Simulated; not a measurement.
Single-point calculation of Pt

System: Pt (slab, 6 atoms in the cell).
Method: DFT r2SCAN, scalar-relativistic, plane waves, PAW, no spin polarisation.

The structure derives from an entry of the Crystallography Open Database. It belongs to a series of runs on one base structure; here: (1 0 0) slab cut from the bulk. Figures and captions count atoms from 1; the log counts them from 0 in places.

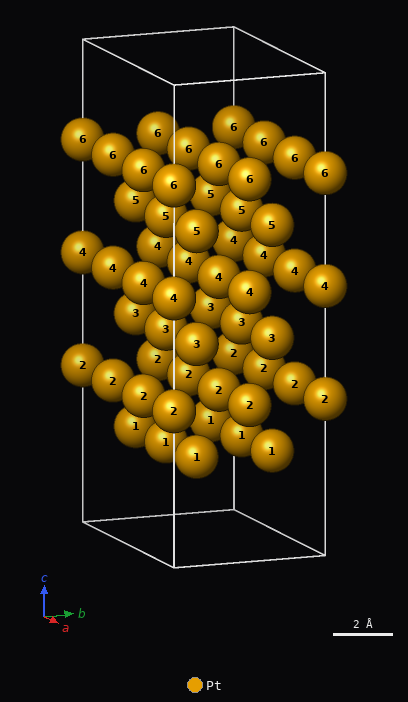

Fig. 1: The structure as given in the input (spheres-only view of the 3 × 2 repeat of the cell, with the vacuum cut short, seen slightly off an axis; atoms are numbered from 1 in the order of the input). An atom can appear more than once, as a periodic image.

Input
```yaml
crystal:
  lattice:
    - [2.7861568204, 0.0, 0.0]
    - [0.0, 2.7861568204, 0.0]
    - [0.0, 0.0, 24.8505519057]
  atoms:
    - { symbol: Pt, position: [0.5, 0.5, 0.3018041623] }
    - { symbol: Pt, position: [0.0, 0.0, 0.3810824974] }
    - { symbol: Pt, position: [0.5, 0.5, 0.4603608325] }
    - { symbol: Pt, position: [0.0, 0.0, 0.5396391675] }
    - { symbol: Pt, position: [0.5, 0.5, 0.6189175026] }
    - { symbol: Pt, position: [0.0, 0.0, 0.6981958377] }
basis:
  ecutwfc: 500
kpoints:
  mp_grid: { grid: [12, 12, 1] }
hamiltonian:
  xc: r2scan
scf:
  occupations: { method: gaussian, width: 0.1 }
output:
  forces: true
  stress: true
  eigenvalues: true
  write_density: true
  write_potential: true
  elf: true
  volumetric_format: npy
efield:
  axis: 3
  dipole_correction: true
  ramp_width: 0.04
```

Machine: 2 threads of Intel Xeon (Sapphire Rapids), 192 GiB of memory available, shared host.

Run as:
```bash
dft run input.yaml --threads 2 --pin off --max-ram 5120MiB --backend cpu --events-out ev --progress --plain --runs-dir out
```

What the program printed
```
Engine: dft, x86_64-unknown-linux-gnu
Pseudopotentials: kind: paw
Pseudopotential: Pt, paw, valence charge 18, recommended cutoff 500 eV (meta_gga), Pt.paw
Functional definition: r2SCAN
  parameter k0 = 0.174
  parameter k1 = 0.065
  parameter a1 = 4.9479
  exchange = r2scan_x(k0 = k0, k1 = k1, a1 = a1)
  correlation = r2scan_c
Crystal: 6 atoms, lattice volume = 192.907 Å³
Basis set: ecut = 500 eV, 4827 PW (Γ), exchange–correlation on 96×96×768 points (64 copies of the dense FFT grid, shifted against one another)
Bands: 65, of which v1, the nominal top of the filled ones, is band 54 counted from 1 (53 counted from 0)
Symmetry: 8 space group operations
k-points: 28 of 144
Non-local potential: Pt, projectors of the file, l = 0: 3, l = 1: 2, l = 2: 2, l = 3: 1
PAW form: soft (Blöchl's): semilocal exchange-correlation on the pseudo side does not see the compensation charge
PAW frozen core: Pt, regenerated for the run's functional (the file was generated under x = pbe(κ = 0.804, μ = 0.2195149727645171), c = pbe(β = 0.06672455060314922))
PAW one-centre angular grid: Pt, 590 points (default); XC on 160 Gauss nodes
Initial density: superposition of atomic densities (neutral atoms: chi_scale 0, normalization atom), corrected by the library's trained network
Initial wavefunctions: pseudopotential atomic-orbital guess
Functional: x = r2scan, c = r2scan; τ floored in thin density (d = 2e-4 eV/Å³)
SCF iter   1: F=—  HF=-75218.838122 eV  |F-HF|=—  |Δ(HF+E_count)|=         —  Δρ=1.98e-2  dr2=6.67e0  dr2_τ=1.36e-1  ethr=1.77e-3  p=0.000 e·Å  D=3.11e-13 V/Å  ΔV_dip=-0.00 eV  dr2_dipole=3.07e-8  V_vac-E_F(+/−)=5.52/5.52 eV  ⟨swp⟩=7.8  Hψ=7761  notcnv=0  defer=26
efield: sawtooth ramp at fractional position 0.9800 (placed from the atoms, in the widest stretch of the axis that holds none; the zero of the levels goes with the place), width 0.0400; the density the first Hamiltonian is built on has a dipole p = 0.000 e·Å; the dipole correction subtracts the counter field D = 3.11e-13 V/Å, which shifts the + side's vacuum level by -0.00 eV against the − side's; the planar-averaged density in the ramp window peaks in size at 1.4e-5 e/Å³
preconditioner: auto → LDOS  [metal: Δε(μ)=0.039 eV  Ē_g=7.834 eV  σ=0.100 eV  W_gap=0.22  n_scr=54 (ndim 8)  ℏωp=20.7 eV  f_vac=0.473  D(μ)=7.81/eV (n_scr^D=64)  β→1.0]
SCF iter   2: F=—  HF=-75218.787135 eV  |F-HF|=—  |Δ(HF+E_count)|=   5.10e-2  Δρ=9.05e-3  dr2=1.58e-1  dr2_τ=6.91e-2  ethr=1.77e-3  p=0.000 e·Å  D=3.00e-6 V/Å  ΔV_dip=-0.00 eV  dr2_dipole=1.15e-7  V_vac-E_F(+/−)=5.70/5.70 eV  ⟨swp⟩=2.7  Hψ=3026  notcnv=0  defer=106
SCF iter   3: F=—  HF=-75218.762372 eV  |F-HF|=—  |Δ(HF+E_count)|=   2.48e-2  Δρ=3.90e-3  dr2=6.77e-2  dr2_τ=9.75e-3  ethr=1.46e-4  p=0.000 e·Å  D=1.22e-6 V/Å  ΔV_dip=-0.00 eV  dr2_dipole=5.77e-8  V_vac-E_F(+/−)=5.68/5.68 eV  ⟨swp⟩=3.0  Hψ=3861  notcnv=0  defer=106
SCF iter   4: F=—  HF=-75218.750645 eV  |F-HF|=—  |Δ(HF+E_count)|=   1.17e-2  Δρ=5.95e-4  dr2=2.10e-3  dr2_τ=1.15e-4  ethr=6.26e-5  p=0.000 e·Å  D=5.19e-7 V/Å  ΔV_dip=-0.00 eV  dr2_dipole=2.22e-8  V_vac-E_F(+/−)=5.74/5.74 eV  ⟨swp⟩=2.3  Hψ=2985  notcnv=0  defer=105
SCF iter   5: F=—  HF=-75218.750455 eV  |F-HF|=—  |Δ(HF+E_count)|=   1.90e-4  Δρ=2.41e-4  dr2=1.33e-4  dr2_τ=1.01e-5  ethr=1.94e-6  p=0.000 e·Å  D=4.88e-7 V/Å  ΔV_dip=-0.00 eV  dr2_dipole=8.61e-9  V_vac-E_F(+/−)=5.72/5.72 eV  ⟨swp⟩=2.9  Hψ=2977  notcnv=0  defer=105
SCF iter   6: F=—  HF=-75218.750561 eV  |F-HF|=—  |Δ(HF+E_count)|=   1.06e-4  Δρ=5.67e-5  dr2=9.29e-6  dr2_τ=5.33e-7  ethr=1.24e-7  p=0.000 e·Å  D=3.41e-7 V/Å  ΔV_dip=-0.00 eV  dr2_dipole=3.67e-10  V_vac-E_F(+/−)=5.73/5.73 eV  ⟨swp⟩=2.1  Hψ=2707  notcnv=0  defer=105
SCF iter   7: F=—  HF=-75218.750978 eV  |F-HF|=—  |Δ(HF+E_count)|=   4.17e-4  Δρ=2.21e-5  dr2=1.52e-6  dr2_τ=7.69e-8  ethr=8.60e-9  p=0.000 e·Å  D=9.57e-9 V/Å  ΔV_dip=-0.00 eV  dr2_dipole=7.02e-12  V_vac-E_F(+/−)=5.73/5.73 eV  ⟨swp⟩=2.7  Hψ=3590  notcnv=0  defer=105
SCF iter   8: F=—  HF=-75218.750978 eV  |F-HF|=—  |Δ(HF+E_count)|=   3.79e-7  Δρ=8.68e-6  dr2=3.75e-7  dr2_τ=1.42e-8  ethr=1.41e-9  p=0.000 e·Å  D=1.57e-8 V/Å  ΔV_dip=-0.00 eV  dr2_dipole=1.31e-12  V_vac-E_F(+/−)=5.73/5.73 eV  ⟨swp⟩=2.1  Hψ=2571  notcnv=0  defer=105
SCF iter   9: F=-75218.750978 eV  HF=-75218.750978 eV  |F-HF|=5.57e-8  |Δ(HF+E_count)|=   2.44e-8  Δρ=4.07e-6  dr2=7.05e-8  dr2_τ=1.70e-9  ethr=9.26e-11  p=-0.000 e·Å  D=-4.33e-8 V/Å  ΔV_dip=0.00 eV  dr2_dipole=1.05e-12  V_vac-E_F(+/−)=5.73/5.73 eV  ⟨swp⟩=20.0  Hψ=15830  notcnv=0
SCF 1 converged in 9 iterations: F = -75218.750978 eV  dr2 = 7.05e-8
  greatest PAW one-centre occupation: 1.000 electrons in one spin orbital (limit 2), on the Pt atom at site 3 (counted from 0), in its partial waves of l = 0
```

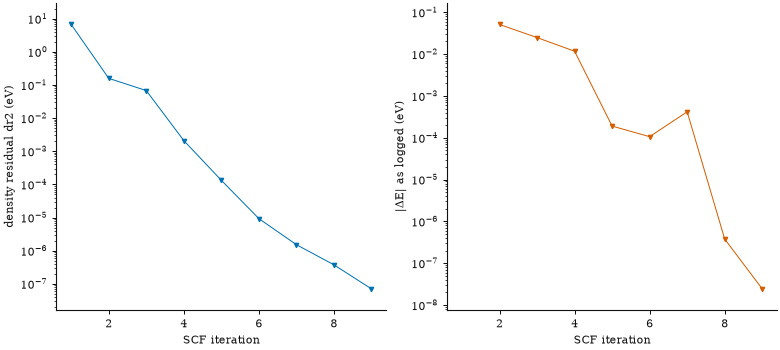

Fig. 2: Convergence of the self-consistent field: density residual dr2 and size of the energy change against the SCF iteration. The residual falls at every step.

```
WARN: The output density's exchange-correlation potential varies sharply where the density is thin. Do not read a vacuum level from v_tot or v_xc, or from such a field of the output density. On a cell that repeats whose density bears no net charge and no dipole along the vacuum's axis use v_es (v_loc + v_h of the components); under efield.dipole_correction with no amplitude use v_es + v_field, which holds any external_charges[].barrier, or the levels of the report's work_function block, which leave it out; under a non-zero efield.amplitude the vacuum is tilted and has no level; on a cell that repeats and bears such a dipole with no correction it is tilted too, and efield.dipole_correction with no amplitude gives each side of its ramp a level where efield: is served; in a cell that repeats whose density bears a net charge (total_charge, or a fill off its count) it is curved and has none; of a slab under crystal.periodic whose density bears no net charge use v_es, which has a level on each side, short of where the two are joined; of another it falls or rises all the way out and has none; of a slab beside external_charges read slab_vacuum_level instead, which it has where they leave it neutral. The grid or the basis barely resolves most such structure, and the values can differ between equally converged runs; as a rule a tighter scf.convergence.dr2_threshold does not remove it. Where the density itself ripples (under the LDA too) a higher basis.ecutwfc lessens it. The files hold the spikes' plane waves up to the density's cutoff. Files: v_tot_of_output_density and the like, and their columns of v_z.tsv (output.write_potential); v_xc_of_output_density and the like, and their columns of v_comp_z.tsv (output.write_potential_components). Measured: with its Gaussian average of σ = 0.25 Å subtracted twice, the exchange-correlation potential is over 0.1 eV at 1096 of the grid points where the equally averaged density (valence and model cores) is under 1e-3 e/Å³, and 0.566 eV at the most among them, at an averaged density of 7.6e-9 e/Å³. The input density's (outcome.potential() and, of a run that writes arrays, v_tot and v_xc) is over 0.1 eV, so measured, at 331 points of its own thin density, 0.257 eV at the most. See output.write_potential in the manual, Limitations
SCF converged after 9 iterations
Free energy (F): -75218.750978 eV
Harris-Foulkes:  -75218.750978 eV  (|F-HF|=5.57e-8)
Internal energy: -75218.702220 eV  (E = F + TS)
E sigma→0 (E₀):  -75218.726599 eV
Entropy (-TS):   -0.048759 eV (-8.126 meV/atom)
Fermi energy:    7.747336 eV
Dipole field:    D = 0.000001 V/Å  (p = 0.000001 e·Å, saw-weighted, corrected)
Work function:   Φ+ = 5.7257 eV   Φ− = 5.7257 eV
Levels:          The Fermi level and band energies are counted from a zero that moves with the ramp; work functions are not
--- Per-component energies (eV) ---
  E_band       = -2505.618045
  E_kinetic    = 3822.236011
  E_local      = -166150.523828  (includes V_loc(G=0)·N_el)
  E_nonlocal   = 1214.325944
  E_hartree    = 81142.785570
  E_xc         = -1496.703485
  E_vxc        = -2019.838851  (∫ρ·V_xc dr)
  E_paw        = -56879.867122  (= ΣΔE_a)
  E_vpaw       = -1786.990549  (= ΣTr[D̂ρ^β])
  E_aug_tail   = 0.000924  (compensation charges beyond the density's cutoff)
  E_vtau       = 129.547587  (kinetic-family band-sum trace: ∫τ·v_τ [+ j·A + Jᵃ·Aᵃ] dr)
  E_efield     = 0.000000  (sawtooth field / dipole correction)
  E_vefield    = 0.000000  (∫n·V_field dr)
  E_ewald      = 63130.432733
  E_core_change = -1.388967  (= ΣΔE_core)
  E_smearing   = -0.048759  (= −TS)
  E_closure    = -0.000000  (closes the sum)
  Σ components = -75218.750978   (vs F -75218.750978, Δ=0.00e0)
--- Forces (eV/Å), atoms counted from 1 ---
  atom   1  Pt     0.00000000     0.00000000     0.33505695
  atom   2  Pt     0.00000000     0.00000000    -0.22417359
  atom   3  Pt    -0.00000000     0.00000000    -0.06412058
  atom   4  Pt    -0.00000000     0.00000000     0.06412190
  atom   5  Pt    -0.00000000     0.00000000     0.22417369
  atom   6  Pt    -0.00000000     0.00000000    -0.33505688
  max |Σ_I F_I| component: 1.48e-6 eV/Å
--- Stress (GPa, compression-positive) ---
       -4.002483       0.000000      -0.000000
        0.000000      -4.002483       0.000000
        0.000000       0.000000      -1.535730
  P = ⅓ Tr σ = -3.1802 GPa (-31.802 kbar)
--- Band table (eV; the first three rows and the last of 28) ---
  k-point 0: bands = ["-92.7829", "-92.7623", "-92.7365", "-92.7336", "-91.9773", "-91.9773", "-46.5893", "-46.4779", "-46.3379", "-46.3309", "-46.3309", "-46.2690", "-46.2690", "-46.2196", "-46.2067", "-46.2067", "-46.1771", "-46.1771", "-45.5404", "-45.5404", "-45.5404", "-45.5404", "-45.4725", "-45.4724", "-2.1985", "-1.1598", "0.1488", "0.7142", "1.1867", "1.3768", "1.4085", "1.6739", "2.3313", "3.0396", "3.6397", "3.8847", "4.1071", "4.1071", "4.7238", "4.7238", "5.1158", "5.1274", "5.6159", "5.6159", "5.7533", "5.9504", "6.1252", "6.4601", "6.6446", "6.6446", "6.7516", "6.8963", "7.3391", "7.5909", "7.5909", "7.7708", "7.8222", "8.1214", "8.1214", "8.8642", "9.8570", "13.4734", "13.8111", "14.9474", "16.2197"]
  k-point 1: bands = ["-92.7815", "-92.7615", "-92.7359", "-92.7332", "-91.9765", "-91.9765", "-46.5831", "-46.4815", "-46.3565", "-46.3406", "-46.3270", "-46.2679", "-46.2666", "-46.2479", "-46.2060", "-46.1993", "-46.1954", "-46.1780", "-45.5572", "-45.5572", "-45.5392", "-45.5392", "-45.4710", "-45.4710", "-2.0130", "-0.9937", "0.2920", "0.8487", "1.3097", "1.5102", "1.5464", "1.7908", "2.4240", "3.0986", "3.6542", "3.9778", "4.1001", "4.1547", "4.5311", "4.6959", "4.7055", "5.2359", "5.4755", "5.7391", "5.8331", "6.0346", "6.0560", "6.0660", "6.3178", "6.4939", "7.0231", "7.1154", "7.1498", "7.1712", "7.6322", "7.6773", "7.8105", "7.9146", "8.1362", "9.5409", "10.6969", "13.6190", "13.9438", "15.0928", "16.2918"]
  k-point 2: bands = ["-92.7777", "-92.7594", "-92.7342", "-92.7322", "-91.9744", "-91.9744", "-46.5668", "-46.4973", "-46.4025", "-46.3649", "-46.3160", "-46.2966", "-46.2762", "-46.2602", "-46.2374", "-46.2043", "-46.2038", "-46.1809", "-45.6027", "-45.6027", "-45.5360", "-45.5360", "-45.4671", "-45.4671", "-1.4859", "-0.5500", "0.6058", "1.1252", "1.7384", "1.7454", "1.7740", "2.2498", "2.8404", "3.3450", "3.6203", "4.1778", "4.2134", "4.2302", "4.2787", "4.3044", "4.6279", "4.8410", "5.1671", "5.6494", "5.7207", "5.7327", "6.0459", "6.0532", "6.1479", "6.3072", "6.5885", "6.7612", "7.0624", "7.1833", "7.3983", "7.5981", "7.9569", "8.0550", "8.7420", "10.6597", "12.1285", "14.0631", "14.3208", "15.5255", "16.1436"]
  k-point 27: bands = ["-92.7444", "-92.7444", "-92.7161", "-92.7161", "-91.9538", "-91.9538", "-46.5982", "-46.5982", "-46.5140", "-46.5140", "-46.4259", "-46.4259", "-46.3718", "-46.3718", "-46.3571", "-46.3571", "-46.3451", "-46.3451", "-45.7664", "-45.7664", "-45.7664", "-45.7664", "-45.4399", "-45.4399", "0.8714", "0.8714", "1.2706", "1.2706", "1.5641", "1.5641", "2.0130", "2.0130", "2.5690", "2.5690", "3.1133", "3.1133", "4.4801", "4.4801", "6.0461", "6.0461", "6.1543", "6.1543", "7.0302", "7.0302", "7.5698", "7.5698", "7.6011", "7.6011", "8.2241", "8.2241", "8.2752", "8.2752", "8.9373", "8.9373", "10.7502", "10.7502", "12.7581", "12.7581", "14.8947", "14.8947", "15.4743", "15.4743", "16.2060", "16.2060", "16.8219"]
```

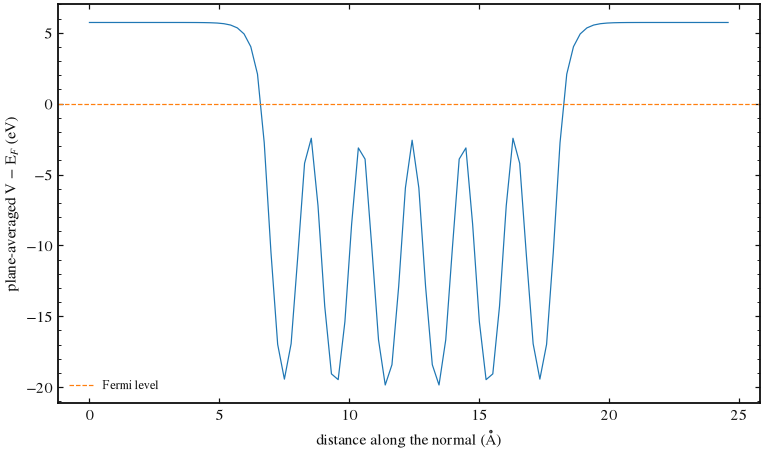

Fig. 3: Plane average of the electrostatic potential energy of an electron across the cell, from the Fermi level. The vacuum level lies 5.73 eV above the Fermi level.

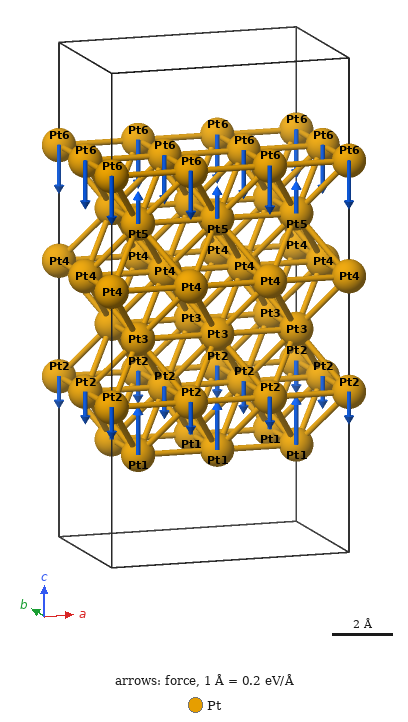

Fig. 4: Forces on the atoms as blue arrows (ball-and-stick view of the 3 × 2 repeat of the cell, with the vacuum cut short, seen slightly off an axis; atoms are numbered from 1 in the order of the input). The largest act on Pt1, Pt6 (0.34 eV/Å); Pt2, Pt5 (0.22 eV/Å). The geometry is not a stationary point of this energy.

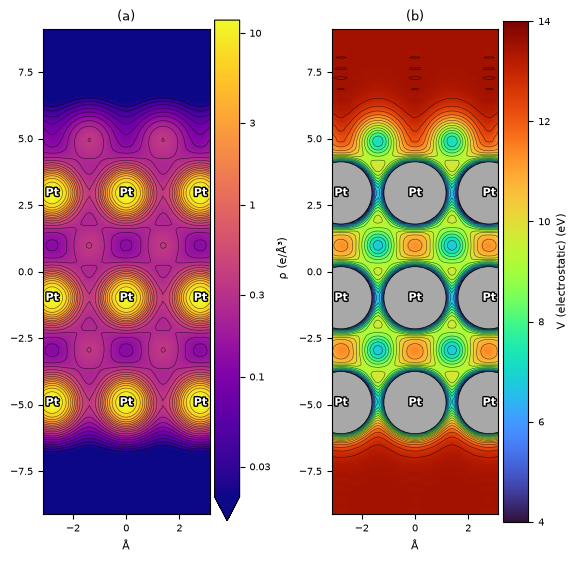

Fig. 5: (a) valence charge density (pseudo); (b) electrostatic potential (local pseudopotential plus Hartree) felt by an electron on the (010) plane of the calculation cell, a cut from vacuum to vacuum. Grey discs, where drawn, cover atomic cores. Atoms in the plane: Pt. Pt–Pt (2.79 Å): ρ is about 0.36 e/Å³ halfway. The density dies away to nearly zero in the vacuum. Core electrons are frozen (PAW), so the fields are smoothed inside the atomic spheres.

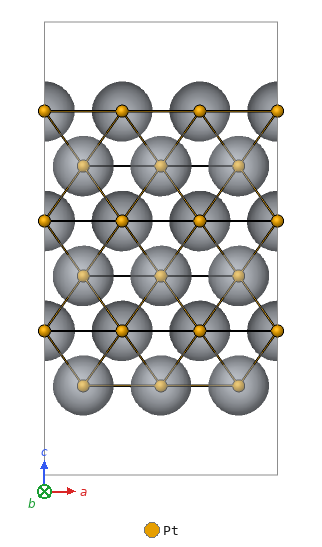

Fig. 6: Isosurface of the valence charge density (pseudo) at 0.6 e/Å³ (grey), seen along the b axis. Sticks mark near contacts. At this value the density breaks into separate islands; it holds about 80 % of the electrons treated as valence (semicore included). It is pinched off along the Pt–Pt (2.79 Å) contacts. On the grid the lowest density along these lines, outside the cores, is 0.36 e/Å³ (Pt–Pt, 2.79 Å).

Results in brief

- outcome: converged
- electrons treated: 108
- free energy: −75218.7510 eV
- work function, top face: 5.73 eV
- work function, bottom face: 5.73 eV
- Fermi energy: 7.747 eV
- gap on the k-point mesh: none (metallic)
- work function (upper face): 5.73 eV
- largest force (length of the vector): 0.335 eV/Å
- wall time: 39 s (CPU time 75 s)
- peak memory: 0.99 GiB

The program warns: the exchange-correlation potential is rough where the density is thin. Spin–orbit coupling is left out, which matters for Pt.
